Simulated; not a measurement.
# CoO: exchange against the Hubbard U, a fit and a prediction

How does one exchange coupling of CoO follow the Hubbard U? One row of the series is withheld as a test of the fit.

Method: PBEsol with U = 3.5 eV on Co d; plane-wave spin-polarised DFT, collinear, PAW, exchange couplings from one run's states; PAW set soft_1.

In doubt: couplings from runs with rigid moments are approximate, which bears on exchange couplings and what follows from them.

## (1) Starting point

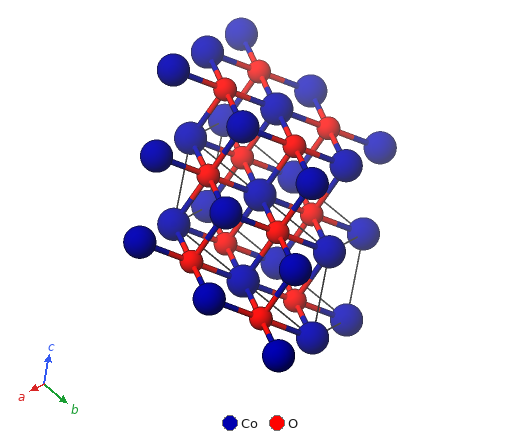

Start, viewed slightly off an axis; cobalt blue, oxygen red. 2×1×2 cells are drawn. Some periodic images of atoms are drawn too.

## (2) The reference run

File input.yaml:

```yaml
crystal:
  lattice:
    - [-1.508, 1.508, 2.1072475377]
    - [3.016, -3.016, 4.2144950754]
    - [1.508, 1.508, -2.1072475377]
  atoms:
    - { symbol: Co, position: [0.0, 0.0, 0.0], spin: 2.5 }
    - { symbol: Co, position: [0.0, 0.5, 0.0], spin: -2.5 }
    - { symbol: O, position: [0.5, 0.25, 0.0] }
    - { symbol: O, position: [0.5, 0.75, 0.0] }
magnetization:
  spin_polarized: true
kpoints:
  mp_grid: { grid: [12, 6, 12] }
  band_path:
    path:
      - [0.0, 0.0, 0.0]
      - [0.3445074879, -0.6890149759, 0.3445074879]
      - [0.6554925121, -0.3109850241, -0.3445074879]
      - [0.5, 0.0, -0.5]
      - [0.0, 0.0, 0.0]
      - [0.5, 0.5, -0.5]
      - [0.6859850241, 0.1280299517, -0.3140149759]
    npoints: 11
hamiltonian:
  xc: pbesol
  hubbard:
    sites: [{ species: Co, l: d, u_eff: 3.5, starting_ns: occupation_matrices }]
    projectors: ortho-atomic
  pseudopotentials: { kind: paw, paw: { folder: soft_1 }, xc_functional: pbe }
scf:
  occupations: { method: fermi_dirac, width: 0.05 }
  lower_state_search: "off"
output:
  write_bands: true
  eigenstates:
    nscf_kmesh: { grid: [12, 6, 12] }
    top_band: c46
    exchange_couplings: { magnetic: [{ species: Co }], moments: rigid }
checkpoint:
  read: ground.run
```

On the command line:

```console
$ dft run input.yaml --threads 4 --pin off --max-ram 8192MiB --backend cpu --events-out ev --progress --plain --runs-dir out
```

Numbers of over 12 decimals in the logs are rounded to 6 here.

The program printed:

```text
[...]
k-point 1 ↑: bands = [... 19 lower, 11.3844, 11.6075, 11.6812, 12.0758, 15.2898, 15.7318, 16.4516, 16.6244, ... 4 higher]
  k-point 2 ↑: bands = [... 19 lower, 11.3217, 11.5212, 12.0144, 12.0745, 15.3210, 15.7975, 16.6200, 17.6200, ... 4 higher]
  k-point 241 ↓: bands = [... 19 lower, 11.6572, 11.7914, 12.1992, 12.4485, 15.5725, 16.3662, 16.4252, 20.9235, ... 4 higher]
Occupation matrices written to <dir>
[key lines of the parts left out:]
SCF converged after 15 iterations
Magnetization: 0.0000 μB (23.0000 up, 23.0000 down)
Free energy (F): -11302.981844 eV
Fermi energy:    13.996286 eV
```

Elapsed: 42 s, on 4 threads of Arm Neoverse V2, shared host; peak memory 1.2 GiB; 2.7 min of CPU time.

The state is antiferromagnetic, the couplings are taken by the formula for rigid moments, and E = −Σ J_ij e_i·e_j over ordered pairs of unit vectors. The series follows the Co–Co pairs at 4.21 Å that are the strongest in this run. The other runs read the same saved state with another U_eff and converge it again.

## (3) The series

| U (eV) | J (meV) | mean-field temperature (K) | largest moment (μB) | cheapest rotation on the mesh | gap |
| --- | --- | --- | --- | --- | --- |
| 0 | -13.42 | 665 | 2.35 | negative | none |
| 1.75 | -10.38 | 568 | 2.44 | not negative | open |
| 2.62 | -9.453 | 503 | 2.48 | not negative | open |
| 3.5 | -8.456 | 442 | 2.51 | not negative | open |
| 4.38 | ? | ? | ? | ? | ? |
| 5.25 | -6.536 | 335 | 2.56 | not negative | open |

The cheapest rotation is the lowest energy of a small turn of the moments; a negative one marks a state that is not the lowest by its couplings. Wanted: J at U = 4.38 eV.

## (4) The fit

As a first guess: antiferromagnetic exchange by virtual hops, direct or through an anion, goes as t²/(U + Δ) in its simplest form, with a hopping t and an offset Δ that U does not change. Then 1/|J| is a straight line in U: 1/|J| = a + b U.

| x = U | y = 1/\|J\| | x − x̄ | y − ȳ | fit |
| --- | --- | --- | --- | --- |
| 0 | 0.07452 | -2.62 | -0.0351 | 0.07099 |
| 1.75 | 0.09634 | -0.874 | -0.0132 | 0.09673 |
| 2.62 | 0.1058 | -0.00400 | -0.00379 | 0.1095 |
| 3.5 | 0.1183 | 0.876 | 0.00868 | 0.1225 |
| 5.25 | 0.1530 | 2.63 | 0.0434 | 0.1482 |

With x̄ = 2.624 and ȳ = 0.1096, least squares gives b = Σ(x − x̄)(y − ȳ)/Σ(x − x̄)² = 0.01471 and a = ȳ − b x̄ = 0.07099. At x = 4.38 the line gives y = 0.1354, so J = -7.39 meV.

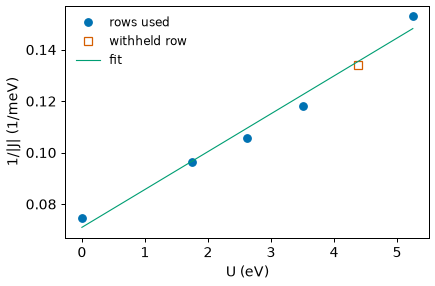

The straight-line fit, with the withheld run beside it.

## (5) Outcome

| Quantity | Value |
| --- | --- |
| J predicted by the fit | -7.39 meV |
| J of the withheld run | -7.47 meV |
| mean-field temperature of the withheld run | 386 K |
| largest moment of the withheld run | 2.54 μB |
| its cheapest rotation and gap | not negative, open |

**Reading.** The fit predicts -7.39 meV, and the withheld run gave -7.47 meV: a miss of 1.1 %. The line holds the rows used within 5 % of J. No offset Δ is read from this fit. A straight line in J itself holds these rows as well or better (within 5 %), so the series does not single out the hopping form. In 1 of the 6 runs the program gave no Tyablikov temperature (state not lowest). Where the cheapest rotation is negative the state is not the lowest by its own couplings, or nearly so, and the mean-field temperature can be that of another order; the fit is made on J alone. At constrained moments the reference run gives -7.71 meV for these pairs.

Caveats: Couplings at rigid moments can miss size and sign. Temperatures are mean-field values for classical spins, which lie above the model's own transition. Against total energies, these couplings put the other orders at 106 meV («ferro +», self-consistent 103), 109 meV («antiferro q=(0,0,1/2) +−», self-consistent 123) and 109 meV («antiferro q=(1/2,1/2,1/2) +−», self-consistent 123) a magnetic atom above «antiferro q=(0,1/2,0) +−» (free energies at a smearing of 0.05 eV; pairs out to 9.5 Å, the last 1 Å of which moves the sums by up to 0.22 meV; q in fractions of the reciprocal vectors of the smallest cell). The cell is a database entry; whether it is the phase that this substance takes at low temperature was not checked, so the results belong to this structure alone. The program's own search for lower states was off in the run that this rests on.

[Logs and program files are shortened in this print: banners, set-up blocks, solver, clock and traceback lines can be left out without a mark of their own.]

[Logs are printed without paths, hosts, clocks, repeated set-up lines and the standing remarks that a program may print on its own settings, such as how far it seeks lower states.]

[Hosts, paths, dates, database ids (printed as entryN), source tags and the programs' standing remarks are cut or masked in the printed files.]

[Where a cell is said to come from a database of computed structures, the database is the Materials Project.]
